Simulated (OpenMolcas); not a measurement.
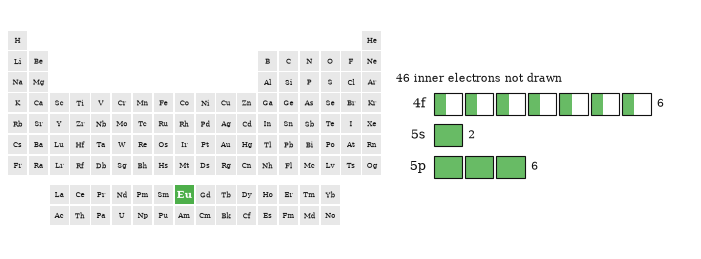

Left, the place of europium in the periodic table; right, the outer shells of the leading configuration of the lowest level: a box for each of the 2l + 1 orbitals, shaded by the share of the shell that is filled, with the electron count at the right.

**Multiconfigurational calculation: Eu³⁺ (part 1 of 2)**

Eu³⁺, among 8 point charges of −2 e at 3.01 Å, cube (Oh), whose field is part of the energies. Computed at this level: state-averaged CASSCF, active space 6 electrons in the shell 4f, basis ANO-RCC-VTZP, DKH2 scalar Hamiltonian, spin-orbit coupling by RASSI with atomic mean-field integrals (OpenMolcas).

## Output (extracts)
```
--- SEWARD ---
Basis set label: EU.ANO-RCC...8S7P5D3F2G1H.

      Electronic valence basis set:
      ------------------
      Associated Effective Charge  63.000000 au
      Associated Actual Charge     63.000000 au
      Nuclear Model: Point charge

      Shell  nPrim  nBasis  Cartesian Spherical Contaminant
         s      25       8        X
         p      22       7        X
         d      15       5                 X
         f      11       3                 X
         g       4       2                 X
         h       2       1                 X
                  Relativistic Douglas-Kroll-Hess integrals:
                    - DKH order of Hamiltonian: 2
                    - DKH order of Properties : 0
                  Atomic mean-field integrals
--- RASSCF ---
Wave function specifications:
      -----------------------------

      Number of closed shell electrons          54
      Number of electrons in active shells       6
      Max number of holes in RAS1 space          0
      Max nr of electrons in RAS3 space          0
      Number of inactive orbitals               27
      Number of active orbitals                  7
      Number of secondary orbitals              70
      Spin quantum number                      3.0
      State symmetry                             1
Orbital specifications:
      -----------------------

      Symmetry species                           1   2
                                                ag  au
      Frozen orbitals                            0   0
      Inactive orbitals                         15  12
      Active orbitals                            0   7
      RAS1 orbitals                              0   0
      RAS2 orbitals                              0   7
      RAS3 orbitals                              0   0
      Secondary orbitals                        36  34
      Deleted orbitals                           0   0
      Number of basis functions                 51  53
      Number of CSFs                             7
      Number of root(s) required                 7
      Iter CI   SX   CI       RASSCF       Energy    max ROT     max BLB   max BLB  Level Ln srch  Step   QN
          iter iter root      energy       change     param      element    value   shift minimum  type update
 Nr of preliminary CI iterations:   1
      Total energies have been shifted. Add               -10000.00 au
        1   1   12    0  -841.80602025    0.00E+00   8.50E-02   10  23 2 -2.95E-01*  0.00   0.00    SX    NO
        2   1   14    0  -841.90100950   -9.50E-02* -7.59E-02   15  18 1  1.78E-01*  0.26   0.00    SX    NO
        3   1   13    0  -841.93125486   -3.02E-02*  6.40E-02    9  25 2  1.34E-01*  0.00   0.00    SX    NO
        4   1   14    0  -841.94052188   -9.27E-03*  5.85E-02   15  18 1  1.15E-01*  0.19   0.00    SX    NO
        5   1   14    0  -841.95005501   -9.53E-03*  2.31E-02   15  18 1 -9.38E-02*  0.00   0.55    LS   YES
        6   1   13    0  -841.97212601   -2.21E-02* -4.57E-03    9  25 2  1.30E-02*  0.04   1.14    QN   YES
        7   1   10    0  -841.97248432   -3.58E-04* -2.50E-03   16  22 2 -8.50E-04*  0.05   0.94    QN   YES
        8   1    9    0  -841.97248747   -3.15E-06* -2.56E-03   16  22 2  8.34E-04*  0.05   0.57    SX   YES
        9   1    9    0  -841.97248680    6.79E-07* -2.00E-03   16  22 2 -9.35E-04*  0.05   0.48    SX   YES
       10   1    8    0  -841.97249104   -4.24E-06* -6.47E-04   16  22 2  4.50E-04*  0.05   0.68    QN   YES
       11   1    6    0  -841.97249225   -1.21E-06* -8.09E-06   18  41 2  1.11E-05   0.05   1.00    QN   YES
       12   1    5    0  -841.97249225   -3.55E-10   2.50E-06   18  41 2 -4.26E-06   0.05   0.72    QN   YES
      Convergence after 12 iterations
       13   1    5    0  -841.97249225   -7.28E-11   2.50E-06    8  27 2 -9.54E-08   0.05   0.72    QN   YES
      Natural orbitals and occupation numbers for root  1
      sym 2:   1.000000   0.000000   1.000000   1.000000   1.000000   1.000000   1.000000
      Natural orbitals and occupation numbers for root  2
      sym 2:   0.000000   1.000000   1.000000   1.000000   1.000000   1.000000   1.000000
      Natural orbitals and occupation numbers for root  3
      sym 2:   1.000000   1.000000   1.000000   1.000000   0.000000   1.000000   1.000000
::    RASSCF root number  1 Total energy: -10841.97334616
::    RASSCF root number  2 Total energy: -10841.97250958
::    RASSCF root number  3 Total energy: -10841.97250958
::    RASSCF root number  4 Total energy: -10841.97250958
::    RASSCF root number  5 Total energy: -10841.97219029
::    RASSCF root number  6 Total energy: -10841.97219029
::    RASSCF root number  7 Total energy: -10841.97219029
--- RASSCF ---
Wave function specifications:
      -----------------------------

      Number of closed shell electrons          54
      Number of electrons in active shells       6
      Max number of holes in RAS1 space          0
      Max nr of electrons in RAS3 space          0
      Number of inactive orbitals               27
      Number of active orbitals                  7
      Number of secondary orbitals              70
      Spin quantum number                      2.0
      State symmetry                             1
Orbital specifications:
      -----------------------

      Symmetry species                           1   2
                                                ag  au
      Frozen orbitals                            0   0
      Inactive orbitals                         15  12
      Active orbitals                            0   7
      RAS1 orbitals                              0   0
      RAS2 orbitals                              0   7
      RAS3 orbitals                              0   0
      Secondary orbitals                        36  34
      Deleted orbitals                           0   0
      Number of basis functions                 51  53
      Number of CSFs                           140
      Number of root(s) required               140
      Iter CI   SX   CI       RASSCF       Energy    max ROT     max BLB   max BLB  Level Ln srch  Step   QN
          iter iter root      energy       change     param      element    value   shift minimum  type update
 Nr of preliminary CI iterations:   1
        1   1    0    0-10841.74952718    0.00E+00   0.00E+00   16  32 2 -1.79E-02*  0.00   0.00    SX    NO
      Natural orbitals and occupation numbers for root  1
      sym 2:   0.796759   0.809037   0.947273   0.946561   0.854817   0.841757   0.803796
      Natural orbitals and occupation numbers for root  2
      sym 2:   0.933016   0.809037   0.783594   0.885148   0.868167   0.787176   0.933862
      Natural orbitals and occupation numbers for root  3
      sym 2:   0.925206   0.884346   0.784261   0.776044   0.877282   0.932463   0.820397
::    RASSCF root number  1 Total energy: -10841.86217415
::    RASSCF root number  2 Total energy: -10841.86217415
::    RASSCF root number  3 Total energy: -10841.86203507
::    RASSCF root number  4 Total energy: -10841.86203507
::    RASSCF root number  5 Total energy: -10841.86203507
::    RASSCF root number  6 Total energy: -10841.84667226
::    RASSCF root number  7 Total energy: -10841.84666420
::    RASSCF root number  8 Total energy: -10841.84666420
::    RASSCF root number  9 Total energy: -10841.84666420
::    RASSCF root number 10 Total energy: -10841.84665996
::    RASSCF root number 11 Total energy: -10841.84665996
::    RASSCF root number 12 Total energy: -10841.84607311
::    RASSCF root number 13 Total energy: -10841.84607311
::    RASSCF root number 14 Total energy: -10841.84607311
::    RASSCF root number 15 Total energy: -10841.84598436
::    RASSCF root number 16 Total energy: -10841.84598436
::    RASSCF root number 17 Total energy: -10841.84598436
::    RASSCF root number 18 Total energy: -10841.84580108
::    RASSCF root number 19 Total energy: -10841.84580108
::    RASSCF root number 20 Total energy: -10841.84576417
::    RASSCF root number 21 Total energy: -10841.84576417
::    RASSCF root number 22 Total energy: -10841.84576417
::    RASSCF root number 23 Total energy: -10841.84060463
::    RASSCF root number 24 Total energy: -10841.84060463
::    RASSCF root number 25 Total energy: -10841.84060463
::    RASSCF root number 26 Total energy: -10841.84039292
::    RASSCF root number 27 Total energy: -10841.84039292
::    RASSCF root number 28 Total energy: -10841.84027353
::    RASSCF root number 29 Total energy: -10841.84027353
::    RASSCF root number 30 Total energy: -10841.84027353
--- RASSCF ---
Wave function specifications:
      -----------------------------

      Number of closed shell electrons          54
      Number of electrons in active shells       6
      Max number of holes in RAS1 space          0
      Max nr of electrons in RAS3 space          0
      Number of inactive orbitals               27
      Number of active orbitals                  7
      Number of secondary orbitals              70
      Spin quantum number                      1.0
      State symmetry                             1
Orbital specifications:
      -----------------------

      Symmetry species                           1   2
                                                ag  au
      Frozen orbitals                            0   0
      Inactive orbitals                         15  12
      Active orbitals                            0   7
      RAS1 orbitals                              0   0
      RAS2 orbitals                              0   7
      RAS3 orbitals                              0   0
      Secondary orbitals                        36  34
      Deleted orbitals                           0   0
      Number of basis functions                 51  53
      Number of CSFs                           588
      Number of root(s) required               162
      Iter CI   SX   CI       RASSCF       Energy    max ROT     max BLB   max BLB  Level Ln srch  Step   QN
          iter iter root      energy       change     param      element    value   shift minimum  type update
 Nr of preliminary CI iterations:   1
        1   1    0    0-10841.74200203    0.00E+00   0.00E+00   16  32 2 -1.92E-02*  0.00   0.00    SX    NO
      Natural orbitals and occupation numbers for root  1
      sym 2:   0.849142   0.836835   0.865435   0.856281   0.868728   0.867793   0.855786
      Natural orbitals and occupation numbers for root  2
      sym 2:   0.868044   0.837026   0.855883   0.848864   0.855840   0.866195   0.868148
      Natural orbitals and occupation numbers for root  3
      sym 2:   0.849118   0.836852   0.868685   0.856283   0.865486   0.867821   0.855755
::    RASSCF root number  1 Total energy: -10841.76883791
::    RASSCF root number  2 Total energy: -10841.76883791
::    RASSCF root number  3 Total energy: -10841.76883791
::    RASSCF root number  4 Total energy: -10841.76350950
::    RASSCF root number  5 Total energy: -10841.76350950
::    RASSCF root number  6 Total energy: -10841.76350950
::    RASSCF root number  7 Total energy: -10841.76347947
::    RASSCF root number  8 Total energy: -10841.76347947
::    RASSCF root number  9 Total energy: -10841.76346762
::    RASSCF root number 10 Total energy: -10841.76346762
::    RASSCF root number 11 Total energy: -10841.76346762
::    RASSCF root number 12 Total energy: -10841.76345735
::    RASSCF root number 13 Total energy: -10841.76343540
::    RASSCF root number 14 Total energy: -10841.76343540
::    RASSCF root number 15 Total energy: -10841.76343540
::    RASSCF root number 16 Total energy: -10841.76331774
::    RASSCF root number 17 Total energy: -10841.76331774
::    RASSCF root number 18 Total energy: -10841.76331774
::    RASSCF root number 19 Total energy: -10841.76331398
::    RASSCF root number 20 Total energy: -10841.76331398
::    RASSCF root number 21 Total energy: -10841.76319687
::    RASSCF root number 22 Total energy: -10841.76319687
::    RASSCF root number 23 Total energy: -10841.76319687
::    RASSCF root number 24 Total energy: -10841.76319370
::    RASSCF root number 25 Total energy: -10841.76319370
::    RASSCF root number 26 Total energy: -10841.76319370
::    RASSCF root number 27 Total energy: -10841.75923591
::    RASSCF root number 28 Total energy: -10841.75923591
::    RASSCF root number 29 Total energy: -10841.75923591
::    RASSCF root number 30 Total energy: -10841.75920694
```

(Continued in part 2.) Outcome of the run: converged.

Run time: the OpenMolcas run behind this needed 61 s (wall time) on one thread (processor not recorded). The command was `OMP_NUM_THREADS=1 MOLCAS_MEM=2252 MOLCAS_PROJECT=a pymolcas a.inp > a.log`.
